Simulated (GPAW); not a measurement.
## RbH (Fm-3m): G0W0 on several meshes in GPAW

How does the mesh move the gap of RbH (Fm-3m)?

Method: LDA and many-body steps on it, plane waves, in GPAW 26.7.0.

The database entry behind the starting cell differs from later determinations by our own check (0.1 to 0.3 % short, probably kX units), so it need not match the best structure at ambient conditions.

## (1) The structure

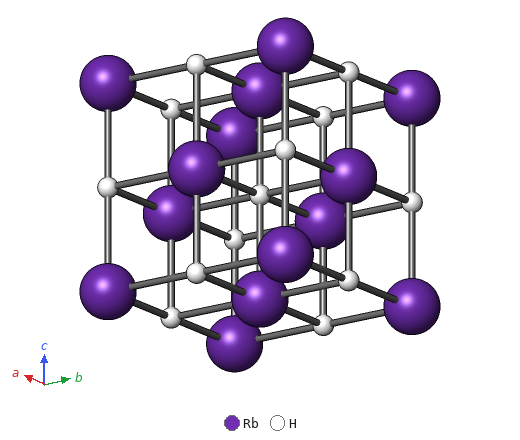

Start, viewed from a free direction; rubidium purple, hydrogen white. This picture shows the conventional cell, with its axes. Some periodic images of atoms are drawn too.

Structure file:

```cif
data_structure
_symmetry_space_group_name_H-M 'P 1'
_symmetry_Int_Tables_number 1
_cell_length_a 4.2688
_cell_length_b 4.2688
_cell_length_c 4.2688
_cell_angle_alpha 60.000
_cell_angle_beta 60.000
_cell_angle_gamma 60.000
_cell_volume 55.01
loop_
_atom_site_label
_atom_site_type_symbol
_atom_site_fract_x
_atom_site_fract_y
_atom_site_fract_z
_atom_site_occupancy
Rb1 Rb 0.00000 0.00000 0.00000 1
H2 H 0.50000 0.50000 0.50000 1
```

The cell and positions come from the Crystallography Open Database and are kept as given unless a step says otherwise.

## (2) Empty states on the mesh, 4×4×4 mesh, 503 bands

This step: GPAW 26.7.0; DFT, LDA, plane waves, PAW.

The sums over transitions need many empty states on a uniform mesh; this step solves for them.

File run.py:

```python
import json
import numpy as np
from gpaw.mpi import world
from gpaw import GPAW

calc = GPAW('gs.gpw').fixed_density(kpts={'size': (4, 4, 4), 'gamma': True},
    parallel={'domain': 1, 'band': 1},
    txt='nscf.txt')
calc.diagonalize_full_hamiltonian(nbands=503)
calc.write('full.gpw', mode='all')
res = {}
kpts = calc.get_ibz_k_points()
res['kpts'] = kpts
res['eigenvalues'] = [calc.get_eigenvalues(kpt=k) for k in range(len(kpts))]
res['n_electrons'] = calc.get_number_of_electrons()

if world.rank == 0:
    with open('result.json', 'w') as f:
        json.dump(res, f, default=lambda x: x.tolist())
```

The run is started by

```console
$ mpirun -n 4 gpaw python run.py
```

Numbers of over 12 decimals in the logs are rounded to 6 here.

The program printed:

```text
Diagonalizing LCAO Hamiltonian
Converting LCAO to pw mode
convergence criteria:
- Maximum integral of absolute [eigenst]ate change: 4e-08 eV^2 / valence electron
maximum number of iterations: 100

SCF iterations
|iter     |     time |      energy | eigst |  dens |
|iter:   1|  |             | +1.94 |       |
|iter:   2|  |             | +0.61 |       |
|iter:   3|  |             | -0.12 |       |
[...]
|iter:   7|  |             | -5.32 |       |
|iter:   8|  |             | -6.66 |       |
|iter:   9|  |             | -7.94c|       |
SCF steps: 9
  __  _  _
 | _ |_)|_||  |
 |__||  | ||/\| - 26.7.0

Input parameters:
  mode=PW(ecut=600.0),
  convergence={'density': 1e-06, 'bands': -3},
  gpts=array([25, 25, 25]),
  kpts=MonkhorstPack(size=(4, 4, 4), gamma=True),
  maxiter=100,
  nbands=12,
  occupations=Occupations(name='fermi-dirac', width=0.001, fixmagmom=False),
  parallel={'domain': 1, 'band': 1},
  xc=XC(name='LDA')
Matrix size: 1837x1837
# Writing to full.gpw (mode='all')
  [... matrices ...]

timing:  # [seconds]
  Total: 11.704  # ━━━━━━━━━━━━━━━━━━━━━━━━━━━━━━━━━━━━━━━━━━━━━━━━━━━━━━━━━━
```

Run time: 14 s. Hardware: 4 MPI ranks of Arm Neoverse V2, shared host; peak memory 1.7 GiB; 58 s of CPU time.

Numbers from this step:

```yaml
gap: 2.536 eV
k_of_the_valence_top: 0.5, 0.5, 0.5
k_of_the_conduction_bottom: 0.5, 0.5, 0.5
least_direct_gap: 2.536 eV
k_points_computed: 8
lowest_point_of_the_top_converged_band_above_the_valence_top: 238.6362 eV
```

On this mesh the gap is 2.536 eV.

## (3) 4×4×4

G0W0 replaces the xc potential by the self-energy, built once from these orbitals. Only a window of levels is corrected, while the sums run over the empty bands that the input names.

This step: G0W0 on LDA, plane waves, PAW.

File run.py:

```python
import json
import numpy as np
from gpaw.mpi import world
from gpaw.response.g0w0 import G0W0

gw = G0W0('full.gpw',
    filename='gw',
    kpts=[0, 7],
    bands=(3, 7),
    ecut=75,
    nbands=81,
    integrate_gamma='WS',
    ppa=True)
gw.calculate()
res = {mode: {k: v for k, v in r.items() if k != 'sigma_eskwn'}
       for mode, r in gw.all_results.items()}

if world.rank == 0:
    with open('result.json', 'w') as f:
        json.dump(res, f, default=lambda x: x.tolist())
```

The run is started by

```console
$ mpirun -n 4 gpaw python run.py
```

The program printed:

```text
Using integrator: PointIntegrator
FrequencyGridDescriptor(from 0.000+0.000j to 0.000+27.211j eV, 2 points)
Nonperiodic BCs:  [False False False]
Using integrator: PointIntegrator
FrequencyGridDescriptor(from 0.000+0.000j to 0.000+27.211j eV, 2 points)
Nonperiodic BCs:  [False False False]
  ___  _ _ _
 |   || | | |
 | | || | | |
 |__ ||_____|
 |___|

BZ k-points: Symmetries present (total): 48

  [... matrices ...]
64 k-points: 4 x 4 x 4 Monkhorst-Pack grid + [1/8,1/8,1/8]
8 k-points in the irreducible part of the Brillouin zone
       k-points in crystal coordinates                weights
   0:     0.00000000    0.00000000    0.00000000          1/64
   1:     0.25000000    0.25000000    0.00000000          6/64
   2:     0.25000000    0.25000000    0.25000000          8/64
   3:     0.50000000    0.25000000   -0.25000000          6/64
   4:     0.50000000    0.25000000    0.25000000         12/64
   5:     0.50000000    0.50000000    0.00000000          3/64
   6:     0.50000000    0.50000000    0.25000000         24/64
   7:     0.50000000    0.50000000    0.50000000          4/64

Distributing spins, k-points and bands (1 x 2 x 4) over 4 processes
Number of blocks: 1

Quasi particle states:
k-points (IBZ indices): [0, 7]
Band range: (3, 7)
  [... matrices ...]
Computational parameters:
Plane wave cut-off: 75 eV
Number of bands: 81
Coulomb cutoff: None
Broadening: 0.1 eV

fxc modes: GW
Kernel: RPA
Using Godby-Needs plasmon-pole approximation:
  Fitting energy: i*E0, E0 = 1.000 Hartree
Summing all q:

Calculating screened Coulomb potential
No Coulomb truncation
FrequencyGridDescriptor(from 0.000+0.000j to 0.000+27.211j eV, 2 points)
Removing empty qpoint cache files...

Calculating chi0 body with:
    Ground state adapter containing:
    Number of spins: 1
    Number of kpoints: 64
    Number of irreducible kpoints: 8
    Number of completely occupied states: 5
    Number of partially occupied states: 5
    Occupied states memory: 1.192093 M / cpu

    Linear response parametrization:
    q_c: [0.0, 0.0, 0.0]
    Number of frequency points: 2
    Planewave cutoff: 75.0
    Number of bands: 81
    Number of planewaves: 65
    Broadening (eta): 1e-06
    comm.size: 4
    kncomm.size: 4
    blockcomm.size: 1

    Memory estimate of potentially large arrays:
        chi0_wGG: 0.128937 M / cpu
Integrating chi0 body.

Symmetries of q_c:
    Direct symmetries (Uq -> q): 48
    Indirect symmetries (TUq -> q): 0
In total 48 allowed symmetries.

  [... matrices ...]
8 groups of equivalent kpoints. 87.5% reduction.

Integral kind: response function
Integrating chi0 head and wings.

Symmetries of q_c:
    Direct symmetries (Uq -> q): 48
    Indirect symmetries (TUq -> q): 0
In total 48 allowed symmetries.

  [... matrices ...]
8 groups of equivalent kpoints. 87.5% reduction.

Integral kind: response function wings

Calculating chi0 body with:
    Ground state adapter containing:
    Number of spins: 1
    Number of kpoints: 64
    Number of irreducible kpoints: 8
    Number of completely occupied states: 5
    Number of partially occupied states: 5
    Occupied states memory: 1.192093 M / cpu

    Linear response parametrization:
[... the further q-points ...]

Results:
f:      Occupation numbers
eps:     KS-eigenvalues [eV]
vxc:     KS vxc [eV]
exx:     Exact exchange [eV]
sigma:   Self-energies [eV]
dsigma:  Self-energy derivatives
Z:       Renormalization factors
qp:      QP-energies [eV]

k-point 0 (0): (0.000, 0.000, 0.000)                GW
band       f     eps     vxc     exx   sigma  dsigma       Z      qp
                                                                   GW
   3   1.000  -9.357 -19.559 -25.020   3.034  -0.247   0.802 -11.303
   4   1.000  -1.337  -8.793 -12.533   1.700  -0.262   0.792  -2.952
   5   0.000   7.209  -9.516  -4.962  -3.387  -0.231   0.813   8.157
   6   0.000   7.258  -9.256  -4.010  -3.394  -0.190   0.840   8.815

k-point 1 (7): (0.500, 0.500, 0.500)                GW
band       f     eps     vxc     exx   sigma  dsigma       Z      qp
                                                                   GW
   3   1.000  -9.416 -19.444 -24.911   3.035  -0.241   0.806 -11.375
   4   1.000   0.666 -10.611 -13.997   1.475  -0.248   0.802  -0.867
   5   0.000   3.202  -7.507  -3.417  -2.975  -0.176   0.850   4.150
   6   0.000   6.686  -9.068  -4.113  -3.237  -0.196   0.836   8.123
```

Run time: 13 s. Hardware: 4 MPI ranks; peak memory 0.98 GiB.

Numbers from this step:

* G0W0 gap on the points computed: 5.016 eV
* least direct G0W0 gap on the computed points: 5.016 eV
* Z at the valence top: 0.8015
* Z at the conduction bottom: 0.8504
* starting gap on the mesh: 2.536 eV
* k of the valence top: 0.5, 0.5, 0.5
* k of the conduction bottom: 0.5, 0.5, 0.5

The gap on the mesh goes from 2.54 eV to 5.02 eV, a correction of +2.48 eV.

## (4) Empty states on the mesh, 6×6×6 mesh, 91 bands

This step: DFT, LDA, plane waves, PAW.

File run.py:

```python
import json
import numpy as np
from gpaw.mpi import world
from gpaw import GPAW

calc = GPAW('gs.gpw').fixed_density(kpts={'size': (6, 6, 6), 'gamma': True},
    nbands=106,
    convergence={'bands': 91},
    txt='nscf.txt')
calc.write('full.gpw', mode='all')
res = {}
kpts = calc.get_ibz_k_points()
res['kpts'] = kpts
res['eigenvalues'] = [calc.get_eigenvalues(kpt=k) for k in range(len(kpts))]
res['n_electrons'] = calc.get_number_of_electrons()

if world.rank == 0:
    with open('result.json', 'w') as f:
        json.dump(res, f, default=lambda x: x.tolist())
```

The run is started by

```console
$ mpirun -n 4 gpaw python run.py
```

The program printed:

```text
Diagonalizing LCAO Hamiltonian
Converting LCAO to pw mode
convergence criteria:
- Maximum integral of absolute [eigenst]ate change: 4e-08 eV^2 / valence electron
maximum number of iterations: 100

SCF iterations
|iter     |     time |      energy | eigst |  dens |
|iter:   1|  |             | +4.58 |       |
|iter:   2|  |             | +3.33 |       |
|iter:   3|  |             | +2.13 |       |
[...]
|iter:  18|  |             | -7.03 |       |
|iter:  19|  |             | -7.30 |       |
|iter:  20|  |             | -7.64c|       |
SCF steps: 20
  __  _  _
 | _ |_)|_||  |
 |__||  | ||/\| - 26.7.0

Input parameters:
  mode=PW(ecut=600.0),
  convergence={'bands': 91},
  gpts=array([25, 25, 25]),
  kpts=MonkhorstPack(size=(6, 6, 6), gamma=True),
  maxiter=100,
  nbands=106,
  occupations=Occupations(name='fermi-dirac', width=0.001, fixmagmom=False),
  parallel={},
  xc=XC(name='LDA')
# Writing to full.gpw (mode='all')
  [... matrices ...]

timing:  # [seconds]
  Total: 0.035  # ━━━━━━━━━━━━━━━━━━━━━━━━━━━━━━━━━━━━━━━━━━━━━━━━━━━━━━━━━━━
```

Run time: 22 s. Hardware: 4 MPI ranks; peak memory 0.72 GiB; 87 s of CPU time.

Numbers from this step:

| Item | Value |
| --- | --- |
| gap | 2.536 eV |
| k of the valence top | 0.5, 0.5, 0.5 |
| k of the conduction bottom | 0.5, 0.5, 0.5 |
| least direct gap | 2.536 eV |
| k points computed | 16 |
| lowest point of the top converged band, above the valence top | 71.9877 eV |

On this mesh the gap is 2.536 eV.

## (5) 6×6×6

This step: G0W0 on LDA, plane waves, PAW.

File run.py:

```python
import json
import numpy as np
from gpaw.mpi import world
from gpaw.response.g0w0 import G0W0

gw = G0W0('full.gpw',
    filename='gw',
    kpts=[0, 15],
    bands=(3, 7),
    ecut=75,
    nbands=81,
    integrate_gamma='WS',
    ppa=True)
gw.calculate()
res = {mode: {k: v for k, v in r.items() if k != 'sigma_eskwn'}
       for mode, r in gw.all_results.items()}

if world.rank == 0:
    with open('result.json', 'w') as f:
        json.dump(res, f, default=lambda x: x.tolist())
```

The run is started by

```console
$ mpirun -n 4 gpaw python run.py
```

The program printed:

```text
Using integrator: PointIntegrator
FrequencyGridDescriptor(from 0.000+0.000j to 0.000+27.211j eV, 2 points)
Nonperiodic BCs:  [False False False]
Using integrator: PointIntegrator
FrequencyGridDescriptor(from 0.000+0.000j to 0.000+27.211j eV, 2 points)
Nonperiodic BCs:  [False False False]
  ___  _ _ _
 |   || | | |
 | | || | | |
 |__ ||_____|
 |___|

BZ k-points: Symmetries present (total): 48

  [... matrices ...]
216 k-points: 6 x 6 x 6 Monkhorst-Pack grid + [1/12,1/12,1/12]
16 k-points in the irreducible part of the Brillouin zone
       k-points in crystal coordinates                weights
   0:     0.00000000    0.00000000    0.00000000          1/216
   1:     0.16666667    0.16666667    0.00000000          6/216
   2:     0.16666667    0.16666667    0.16666667          8/216
[...]
9:     0.50000000    0.33333333   -0.16666667         12/216
          ...
  15:     0.50000000    0.50000000    0.50000000          4/216

Distributing spins, k-points and bands (1 x 2 x 4) over 4 processes
Number of blocks: 1

Quasi particle states:
k-points (IBZ indices): [0, 15]
Band range: (3, 7)
  [... matrices ...]
Computational parameters:
Plane wave cut-off: 75 eV
Number of bands: 81
Coulomb cutoff: None
Broadening: 0.1 eV

fxc modes: GW
Kernel: RPA
Using Godby-Needs plasmon-pole approximation:
  Fitting energy: i*E0, E0 = 1.000 Hartree
Summing all q:

Calculating screened Coulomb potential
No Coulomb truncation
FrequencyGridDescriptor(from 0.000+0.000j to 0.000+27.211j eV, 2 points)
Removing empty qpoint cache files...

Calculating chi0 body with:
    Ground state adapter containing:
    Number of spins: 1
    Number of kpoints: 216
    Number of irreducible kpoints: 16
    Number of completely occupied states: 5
[...]
q_c: [1.3877787807814457e-17, 1.3877787807814457e-17, 1.3877787807814457e-17]
    Number of frequency points: 2
    Planewave cutoff: 75.0
    Number of bands: 81
    Number of planewaves: 65
    Broadening (eta): 1e-06
    comm.size: 4
    kncomm.size: 4
    blockcomm.size: 1

    Memory estimate of potentially large arrays:
        chi0_wGG: 0.128937 M / cpu
Integrating chi0 body.

Symmetries of q_c:
    Direct symmetries (Uq -> q): 48
    Indirect symmetries (TUq -> q): 0
In total 48 allowed symmetries.

  [... matrices ...]
16 groups of equivalent kpoints. 92.592593% reduction.

Integral kind: response function
Integrating chi0 head and wings.

Symmetries of q_c:
    Direct symmetries (Uq -> q): 48
    Indirect symmetries (TUq -> q): 0
In total 48 allowed symmetries.

  [... matrices ...]
16 groups of equivalent kpoints. 92.592593% reduction.

Integral kind: response function wings

Calculating chi0 body with:
    Ground state adapter containing:
    Number of spins: 1
    Number of kpoints: 216
    Number of irreducible kpoints: 16
    Number of completely occupied states: 5
    Number of partially occupied states: 5
[... the further q-points ...]

Results:
f:      Occupation numbers
eps:     KS-eigenvalues [eV]
vxc:     KS vxc [eV]
exx:     Exact exchange [eV]
sigma:   Self-energies [eV]
dsigma:  Self-energy derivatives
Z:       Renormalization factors
qp:      QP-energies [eV]

k-point 0 (0): (0.000, 0.000, 0.000)                GW
band       f     eps     vxc     exx   sigma  dsigma       Z      qp
                                                                   GW
   3   1.000  -9.357 -19.559 -25.020   3.020  -0.250   0.800 -11.310
   4   1.000  -1.337  -8.793 -12.534   1.694  -0.260   0.794  -2.961
   5   0.000   7.209  -9.516  -4.959  -3.390  -0.240   0.807   8.149
[...]
k-point 1 (15): (0.500, 0.500, 0.500)                GW
band       f     eps     vxc     exx   sigma  dsigma       Z      qp
                                                                   GW
[...]
5   0.000   3.202  -7.507  -3.438  -2.947  -0.174   0.851   4.157
   6   0.000   6.686  -9.068  -4.114  -3.220  -0.184   0.844   8.150
```

Elapsed: 51 s, on 4 MPI ranks; peak memory 1.2 GiB.

Numbers from this step:

- G0W0 gap on the points computed: 5.025 eV
- least direct G0W0 gap on the computed points: 5.025 eV
- Z at the valence top: 0.8019
- Z at the conduction bottom: 0.8514
- starting gap on the mesh: 2.536 eV
- k of the valence top: 0.5, 0.5, 0.5
- k of the conduction bottom: 0.5, 0.5, 0.5

Against G0W0 in GPAW (4×4×4 mesh, 81 bands, screening to 75 eV, Godby-Needs plasmon pole), the gap moves by +0.009 eV.

## (6) Side by side

Times are wall times on 4 MPI ranks of Arm Neoverse V2, shared host, good to a factor of about two.

| run | mesh | bands | screening cutoff (eV) | DFT gap (eV) | gap on the mesh (eV) | direct (eV) | time |
| --- | --- | --- | --- | --- | --- | --- | --- |
| 4×4×4 | 4×4×4 | 81 | 75 | 2.536 | 5.016 | 5.016 | 13 s |
| 6×6×6 | 6×6×6 | 81 | 75 | 2.536 | 5.025 | 5.025 | 51 s |

## (7) What came out

* 4×4×4: 5.016 eV
* 6×6×6: 5.025 eV
* known limits: not at the basis limit; no spin-orbit coupling

What this shows: 6×6×6: +0.009 eV against 4×4×4. Bands and cutoff are finite, so the gap is not at the basis limit. The miss can reach some tenths of an eV and take either sign; the mesh is an error of its own. These stock PAW sets were not made for GW. In the G0W0 runs levels were corrected at 2 k points alone, so a gap called «on the mesh» is the least over those, and an edge elsewhere would be missed. The many-body steps are scalar-relativistic: spin-orbit coupling is not in them.

[Paths, hosts, dates, memory and timing lines, banners, echoed tables and standing remarks are left out of the program output.]

[Logs are printed without paths, hosts, clocks, repeated set-up lines and the standing remarks that a program may print on its own settings, such as how far it seeks lower states.]

[Runs of the session that timed out or met a known fault of the program may be left out.]

[Hosts, paths, dates, database ids (printed as entryN), source tags and the programs' standing remarks are cut or masked in the printed files.]
